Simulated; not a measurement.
# GaF (triplet): PBE, r2SCAN, PBE0, B3LYP, wB97X-V, wB97M-V over vertical spin and charge gaps, cc-pVDZ, part 2 of 3

Gaussian basis; cc-pVDZ, all electrons in the functionals.

**13. PBE0, charge 0, singlet**

in.yaml reads:

```yaml
crystal:
  periodic: [false, false, false]
  atoms:
    - {symbol: F, position_ang: [0.000000, 0.000000, 0.000000]}
    - {symbol: Ga, position_ang: [0.000000, 0.000000, 1.763700]}
basis:
  gaussian: {orbitals: cc-pVDZ}
hamiltonian: {xc: {name: PBE0}}
output: {orbitals: {seedname: orbitals}}
```

Launch:

```bash
dft run in.yaml --threads 1 --pin off --events-out ev --progress --plain --max-ram 2393MiB
```

Standard output, cut to the lines that bear on the results:

```text
Functional definition: PBE0
  name "PBE0"
  cite "Adamo & Barone, J. Chem. Phys. 110, 6158 (1999) doi:10.1063/1.478522"
  cite "Perdew, Burke & Ernzerhof, Phys. Rev. Lett. 77, 3865 (1996) doi:10.1103/PhysRevLett.77.3865"
  parent pbe
[...]
458 factors; integrals over basis functions are off by at most 9.0e-4 eV
[...]
mean field -55085.92931840 eV, -2024.3705638671 hartree, gradient 4.8e-6 eV, S^2 0.000000; 0 other end points of the search recorded, 0 dependent functions left out
reference -55085.92934041 eV, -2024.3705646760 hartree; 20, 20 occupied and 21, 21 virtual orbitals, 458 factors
Total energy: -55085.92934041 eV, -2024.3705646760 hartree
```

It took 6.5 s on 1 thread of Intel Xeon at 2.50GHz, shared host.

From charge 0, triplet: -3.853 eV.

**14. PBE0, charge 0, quintet**

Edit in.yaml of step 13 so:

```diff
@@ -7,3 +7,4 @@
   gaussian: {orbitals: cc-pVDZ}
+magnetization: {spin_polarized: true, initial_magnetization: 4}
 hamiltonian: {xc: {name: PBE0}}
-output: {orbitals: {seedname: orbitals}}
+output: {forces: true, orbitals: {seedname: orbitals}}
```

The command is unchanged.

Standard output, cut to the lines that bear on the results:

```text
Functional definition: PBE0
  name "PBE0"
  cite "Adamo & Barone, J. Chem. Phys. 110, 6158 (1999) doi:10.1063/1.478522"
  cite "Perdew, Burke & Ernzerhof, Phys. Rev. Lett. 77, 3865 (1996) doi:10.1103/PhysRevLett.77.3865"
  parent pbe
[...]
458 factors; integrals over basis functions are off by at most 9.0e-4 eV
[...]
mean field -55074.74363643 eV, -2023.9594976367 hartree, gradient 5.0e-5 eV, S^2 6.002412; 1 other end points of the search recorded, 0 dependent functions left out
[...]
reference -55074.74365912 eV, -2023.9594984706 hartree; 22, 18 occupied and 19, 23 virtual orbitals, 458 factors
Total energy: -55074.74365912 eV, -2023.9594984706 hartree
Atom 0 at     0.000000     0.000000     0.000000 Å, force     0.000000    -0.000000    -6.728588 eV/Å
Atom 1 at     0.000000     0.000000     1.763700 Å, force    -0.000000     0.000000     6.728588 eV/Å
Dipole moment:    -0.000000    -0.000000    -0.439898 e Å
```

It took 7.5 s on 1 thread of Intel Xeon at 2.50GHz, shared host.

From the report: ⟨S²⟩ of the determinant 6.002 (pure quintet: 6.00).

From charge 0, triplet: +7.332 eV.

Orbitals, density, ELF and potential are computed afterwards from the orbital file.

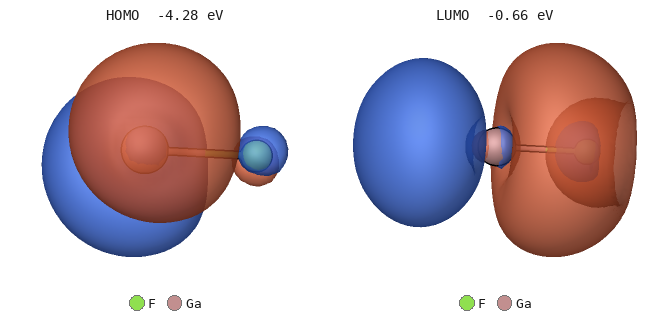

Frontier orbitals at PBE0/cc-pVDZ (alpha spin); each surface holds 70 % of the orbital's density, blue and red mark the sign.

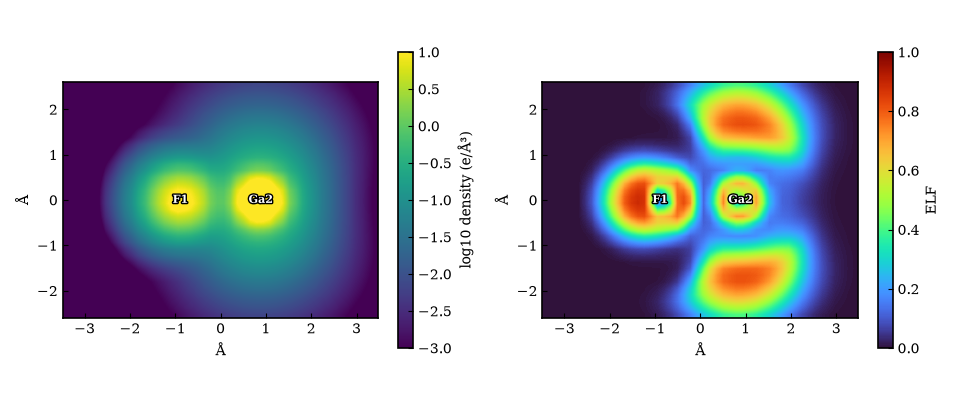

Density (left) and ELF (right) in a plane through or near 2 of the atoms.

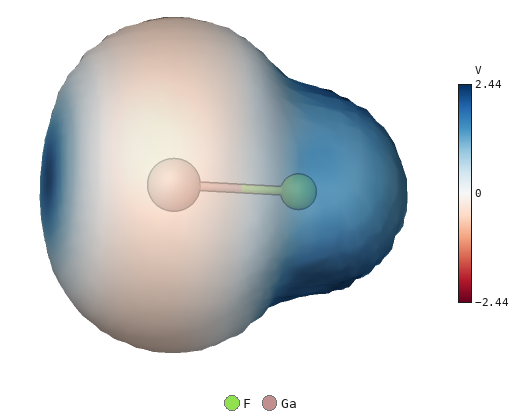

Electrostatic potential on the surface of density 0.002 e/bohr³; red is low, blue high. It runs from -0.52 V near Ga2 to 2.44 V near F1.

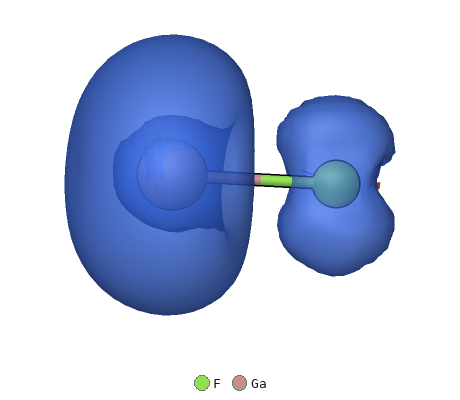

Spin density at ±0.1 e/Å³ (alpha excess blue, beta excess red).

**15. PBE0, charge 1, doublet**

in.yaml reads:

```yaml
crystal:
  periodic: [false, false, false]
  atoms:
    - {symbol: F, position_ang: [0.000000, 0.000000, 0.000000]}
    - {symbol: Ga, position_ang: [0.000000, 0.000000, 1.763700]}
basis:
  gaussian: {orbitals: cc-pVDZ}
total_charge: 1
magnetization: {spin_polarized: true, initial_magnetization: 1}
hamiltonian: {xc: {name: PBE0}}
output: {orbitals: {seedname: orbitals}}
```

Launched as before.

Standard output, cut to the lines that bear on the results:

```text
Functional definition: PBE0
  name "PBE0"
  cite "Adamo & Barone, J. Chem. Phys. 110, 6158 (1999) doi:10.1063/1.478522"
  cite "Perdew, Burke & Ernzerhof, Phys. Rev. Lett. 77, 3865 (1996) doi:10.1103/PhysRevLett.77.3865"
  parent pbe
[...]
458 factors; integrals over basis functions are off by at most 9.0e-4 eV
[...]
mean field -55075.59791919 eV, -2023.9908919490 hartree, gradient 8.7e-6 eV, S^2 0.755200; 0 other end points of the search recorded, 0 dependent functions left out
reference -55075.59794245 eV, -2023.9908928041 hartree; 20, 19 occupied and 21, 22 virtual orbitals, 458 factors
Total energy: -55075.59794245 eV, -2023.9908928041 hartree
```

Wall time 8.6 s (1 thread of Intel Xeon at 2.50GHz, shared host).

From the report: ⟨S²⟩ of the determinant 0.755 (pure doublet: 0.75).

From charge 0, triplet: +6.478 eV.

**16. PBE0, charge 1, quartet**

Edit in.yaml of step 15 so:

```diff
@@ -8,4 +8,4 @@
 total_charge: 1
-magnetization: {spin_polarized: true, initial_magnetization: 1}
+magnetization: {spin_polarized: true, initial_magnetization: 3}
 hamiltonian: {xc: {name: PBE0}}
-output: {orbitals: {seedname: orbitals}}
+output: {forces: true, orbitals: {seedname: orbitals}}
```

Launched as before.

Standard output, cut to the lines that bear on the results:

```text
Functional definition: PBE0
  name "PBE0"
  cite "Adamo & Barone, J. Chem. Phys. 110, 6158 (1999) doi:10.1063/1.478522"
  cite "Perdew, Burke & Ernzerhof, Phys. Rev. Lett. 77, 3865 (1996) doi:10.1103/PhysRevLett.77.3865"
  parent pbe
[...]
458 factors; integrals over basis functions are off by at most 9.0e-4 eV
[...]
mean field -55068.17328658 eV, -2023.7180417334 hartree, gradient 1.6e-7 eV, S^2 3.752147; 2 other end points of the search recorded, 0 dependent functions left out
[...]
reference -55068.17331289 eV, -2023.7180427001 hartree; 21, 18 occupied and 20, 23 virtual orbitals, 458 factors
Total energy: -55068.17331289 eV, -2023.7180427001 hartree
Atom 0 at     0.000000     0.000000     0.000000 Å, force    -0.000000    -0.000000    -6.366592 eV/Å
Atom 1 at     0.000000     0.000000     1.763700 Å, force     0.000000     0.000000     6.366592 eV/Å
Dipole moment:    -0.000000    -0.000000    -0.082799 e Å
```

It took 14 s on 1 thread of Intel Xeon at 2.50GHz, shared host.

From the report: ⟨S²⟩ of the determinant 3.752 (pure quartet: 3.75).

From charge 0, triplet: +13.903 eV.

**17. B3LYP, charge 0, triplet**

in.yaml reads:

```yaml
crystal:
  periodic: [false, false, false]
  atoms:
    - {symbol: F, position_ang: [0.000000, 0.000000, 0.000000]}
    - {symbol: Ga, position_ang: [0.000000, 0.000000, 1.763700]}
basis:
  gaussian: {orbitals: cc-pVDZ}
magnetization: {spin_polarized: true, initial_magnetization: 2}
hamiltonian: {xc: {name: B3LYP}}
```

Same command.

Standard output, cut to the lines that bear on the results:

```text
Functional definition: B3LYP
  name "B3LYP"
  cite "Stephens, Devlin, Chabalowski & Frisch, J. Phys. Chem. 98, 11623 (1994) doi:10.1021/j100096a001"
  cite "Becke, Phys. Rev. A 38, 3098 (1988) doi:10.1103/PhysRevA.38.3098"
  cite "Lee, Yang & Parr, Phys. Rev. B 37, 785 (1988) doi:10.1103/PhysRevB.37.785"
  cite "Vosko, Wilk & Nusair, Can. J. Phys. 58, 1200 (1980) doi:10.1139/p80-159"
[...]
458 factors; integrals over basis functions are off by at most 9.0e-4 eV
[...]
mean field -55092.77992611 eV, -2024.6223190571 hartree, gradient 3.3e-5 eV, S^2 2.002355; 1 other end points of the search recorded, 0 dependent functions left out
reference -55092.78009744 eV, -2024.6223253535 hartree; 21, 19 occupied and 20, 22 virtual orbitals, 458 factors
Total energy: -55092.78009744 eV, -2024.6223253535 hartree
```

Wall time 8 s (1 thread of Intel Xeon at 2.50GHz, shared host).

From the report: ⟨S²⟩ of the determinant 2.002 (pure triplet: 2.00).

**18. B3LYP, charge 0, singlet**

Edit in.yaml of step 17 so:

```diff
@@ -7,3 +7,2 @@
   gaussian: {orbitals: cc-pVDZ}
-magnetization: {spin_polarized: true, initial_magnetization: 2}
 hamiltonian: {xc: {name: B3LYP}}
```

Launched as before.

Standard output, cut to the lines that bear on the results:

```text
Functional definition: B3LYP
  name "B3LYP"
  cite "Stephens, Devlin, Chabalowski & Frisch, J. Phys. Chem. 98, 11623 (1994) doi:10.1021/j100096a001"
  cite "Becke, Phys. Rev. A 38, 3098 (1988) doi:10.1103/PhysRevA.38.3098"
  cite "Lee, Yang & Parr, Phys. Rev. B 37, 785 (1988) doi:10.1103/PhysRevB.37.785"
  cite "Vosko, Wilk & Nusair, Can. J. Phys. 58, 1200 (1980) doi:10.1139/p80-159"
[...]
458 factors; integrals over basis functions are off by at most 9.0e-4 eV
[...]
mean field -55096.89636098 eV, -2024.7735952482 hartree, gradient 7.6e-6 eV, S^2 0.000000; 0 other end points of the search recorded, 0 dependent functions left out
reference -55096.89653093 eV, -2024.7736014940 hartree; 20, 20 occupied and 21, 21 virtual orbitals, 458 factors
Total energy: -55096.89653093 eV, -2024.7736014940 hartree
```

Wall time 5.5 s (1 thread of Intel Xeon at 2.50GHz, shared host).

From charge 0, triplet: -4.116 eV.

**19. B3LYP, charge 0, quintet**

Edit in.yaml of step 18 so:

```diff
@@ -7,2 +7,3 @@
   gaussian: {orbitals: cc-pVDZ}
+magnetization: {spin_polarized: true, initial_magnetization: 4}
 hamiltonian: {xc: {name: B3LYP}}
```

The command is unchanged.

Standard output, cut to the lines that bear on the results:

```text
Functional definition: B3LYP
  name "B3LYP"
  cite "Stephens, Devlin, Chabalowski & Frisch, J. Phys. Chem. 98, 11623 (1994) doi:10.1021/j100096a001"
  cite "Becke, Phys. Rev. A 38, 3098 (1988) doi:10.1103/PhysRevA.38.3098"
  cite "Lee, Yang & Parr, Phys. Rev. B 37, 785 (1988) doi:10.1103/PhysRevB.37.785"
  cite "Vosko, Wilk & Nusair, Can. J. Phys. 58, 1200 (1980) doi:10.1139/p80-159"
[...]
458 factors; integrals over basis functions are off by at most 9.0e-4 eV
[...]
mean field -55085.14252636 eV, -2024.3416497932 hartree, gradient 6.2e-6 eV, S^2 6.002066; 1 other end points of the search recorded, 0 dependent functions left out
reference -55085.14269154 eV, -2024.3416558634 hartree; 22, 18 occupied and 19, 23 virtual orbitals, 458 factors
Total energy: -55085.14269154 eV, -2024.3416558634 hartree
```

It took 6.6 s on 1 thread of Intel Xeon at 2.50GHz, shared host.

From the report: ⟨S²⟩ of the determinant 6.002 (pure quintet: 6.00).

From charge 0, triplet: +7.637 eV.

**20. B3LYP, charge 1, doublet**

Edit in.yaml of step 19 so:

```diff
@@ -7,3 +7,4 @@
   gaussian: {orbitals: cc-pVDZ}
-magnetization: {spin_polarized: true, initial_magnetization: 4}
+total_charge: 1
+magnetization: {spin_polarized: true, initial_magnetization: 1}
 hamiltonian: {xc: {name: B3LYP}}
```

The command is unchanged.

Standard output, cut to the lines that bear on the results:

```text
Functional definition: B3LYP
  name "B3LYP"
  cite "Stephens, Devlin, Chabalowski & Frisch, J. Phys. Chem. 98, 11623 (1994) doi:10.1021/j100096a001"
  cite "Becke, Phys. Rev. A 38, 3098 (1988) doi:10.1103/PhysRevA.38.3098"
  cite "Lee, Yang & Parr, Phys. Rev. B 37, 785 (1988) doi:10.1103/PhysRevB.37.785"
  cite "Vosko, Wilk & Nusair, Can. J. Phys. 58, 1200 (1980) doi:10.1139/p80-159"
[...]
458 factors; integrals over basis functions are off by at most 9.0e-4 eV
[...]
mean field -55086.38191602 eV, -2024.3871965229 hartree, gradient 3.4e-5 eV, S^2 0.754272; 0 other end points of the search recorded, 0 dependent functions left out
reference -55086.38208436 eV, -2024.3872027093 hartree; 20, 19 occupied and 21, 22 virtual orbitals, 458 factors
Total energy: -55086.38208436 eV, -2024.3872027093 hartree
```

Run time: 9.5 s. Hardware: 1 thread of Intel Xeon at 2.50GHz, shared host.

From the report: ⟨S²⟩ of the determinant 0.754 (pure doublet: 0.75).

From charge 0, triplet: +6.398 eV.

**21. B3LYP, charge 1, quartet**

Edit in.yaml of step 20 so:

```diff
@@ -8,3 +8,3 @@
 total_charge: 1
-magnetization: {spin_polarized: true, initial_magnetization: 1}
+magnetization: {spin_polarized: true, initial_magnetization: 3}
 hamiltonian: {xc: {name: B3LYP}}
```

The command is unchanged.

Standard output, cut to the lines that bear on the results:

```text
Functional definition: B3LYP
  name "B3LYP"
  cite "Stephens, Devlin, Chabalowski & Frisch, J. Phys. Chem. 98, 11623 (1994) doi:10.1021/j100096a001"
  cite "Becke, Phys. Rev. A 38, 3098 (1988) doi:10.1103/PhysRevA.38.3098"
  cite "Lee, Yang & Parr, Phys. Rev. B 37, 785 (1988) doi:10.1103/PhysRevB.37.785"
  cite "Vosko, Wilk & Nusair, Can. J. Phys. 58, 1200 (1980) doi:10.1139/p80-159"
[...]
458 factors; integrals over basis functions are off by at most 9.0e-4 eV
[...]
mean field -55078.66995188 eV, -2024.1037870682 hartree, gradient 3.4e-6 eV, S^2 3.751930; 6 other end points of the search recorded, 0 dependent functions left out
reference -55078.67012766 eV, -2024.1037935279 hartree; 21, 18 occupied and 20, 23 virtual orbitals, 458 factors
Total energy: -55078.67012766 eV, -2024.1037935279 hartree
```

Run time: 22 s. Hardware: 1 thread of Intel Xeon at 2.50GHz, shared host.

From the report: ⟨S²⟩ of the determinant 3.752 (pure quartet: 3.75).

From charge 0, triplet: +14.110 eV.

**22. wB97X-V, charge 0, triplet**

in.yaml reads:

```yaml
crystal:
  periodic: [false, false, false]
  atoms:
    - {symbol: F, position_ang: [0.000000, 0.000000, 0.000000]}
    - {symbol: Ga, position_ang: [0.000000, 0.000000, 1.763700]}
basis:
  gaussian: {orbitals: cc-pVDZ}
magnetization: {spin_polarized: true, initial_magnetization: 2}
hamiltonian: {xc: {name: wB97X-V}}
```

Same command.

Standard output, cut to the lines that bear on the results:

```text
Functional definition: wB97X-V
  name "wB97X-V"
  cite "Mardirossian & Head-Gordon, Phys. Chem. Chem. Phys. 16, 9904 (2014) doi:10.1039/C3CP54374A"
  cite "Becke, J. Chem. Phys. 107, 8554 (1997) doi:10.1063/1.475007"
  cite "Vydrov & Van Voorhis, J. Chem. Phys. 133, 244103 (2010) doi:10.1063/1.3521275"
[...]
      + integral(e_c_pw_opposite_spin*poly(b97_u_opposite, cos0, cos1)) + vv10(b, c)
458 factors; integrals over basis functions are off by at most 9.0e-4 eV
104 factors; integrals over basis functions are off by at most 1.8e-5 eV
[...]
mean field -55085.50820081 eV, -2024.3550880812 hartree, gradient 5.2e-5 eV, S^2 2.003292; 0 other end points of the search recorded, 0 dependent functions left out
reference -55085.50820186 eV, -2024.3550881197 hartree; 21, 19 occupied and 20, 22 virtual orbitals, 458 factors
Total energy: -55085.50820186 eV, -2024.3550881197 hartree
```

It took 17 s on 1 thread of Intel Xeon at 2.50GHz, shared host.

From the report: ⟨S²⟩ of the determinant 2.003 (pure triplet: 2.00).

**23. wB97X-V, charge 1, doublet**

Edit in.yaml of step 22 so:

```diff
@@ -7,3 +7,4 @@
   gaussian: {orbitals: cc-pVDZ}
-magnetization: {spin_polarized: true, initial_magnetization: 2}
+total_charge: 1
+magnetization: {spin_polarized: true, initial_magnetization: 1}
 hamiltonian: {xc: {name: wB97X-V}}
```

The command is unchanged.

Standard output, cut to the lines that bear on the results:

```text
Functional definition: wB97X-V
  name "wB97X-V"
  cite "Mardirossian & Head-Gordon, Phys. Chem. Chem. Phys. 16, 9904 (2014) doi:10.1039/C3CP54374A"
  cite "Becke, J. Chem. Phys. 107, 8554 (1997) doi:10.1063/1.475007"
  cite "Vydrov & Van Voorhis, J. Chem. Phys. 133, 244103 (2010) doi:10.1063/1.3521275"
[...]
      + integral(e_c_pw_opposite_spin*poly(b97_u_opposite, cos0, cos1)) + vv10(b, c)
458 factors; integrals over basis functions are off by at most 9.0e-4 eV
104 factors; integrals over basis functions are off by at most 1.8e-5 eV
[...]
mean field -55079.17820055 eV, -2024.1224648623 hartree, gradient 1.8e-5 eV, S^2 0.756047; 0 other end points of the search recorded, 0 dependent functions left out
reference -55079.17819945 eV, -2024.1224648219 hartree; 20, 19 occupied and 21, 22 virtual orbitals, 458 factors
Total energy: -55079.17819945 eV, -2024.1224648219 hartree
```

It took 16 s on 1 thread of Intel Xeon at 2.50GHz, shared host.

From the report: ⟨S²⟩ of the determinant 0.756 (pure doublet: 0.75).

From charge 0, triplet: +6.330 eV.

[end of part 2 of 3]
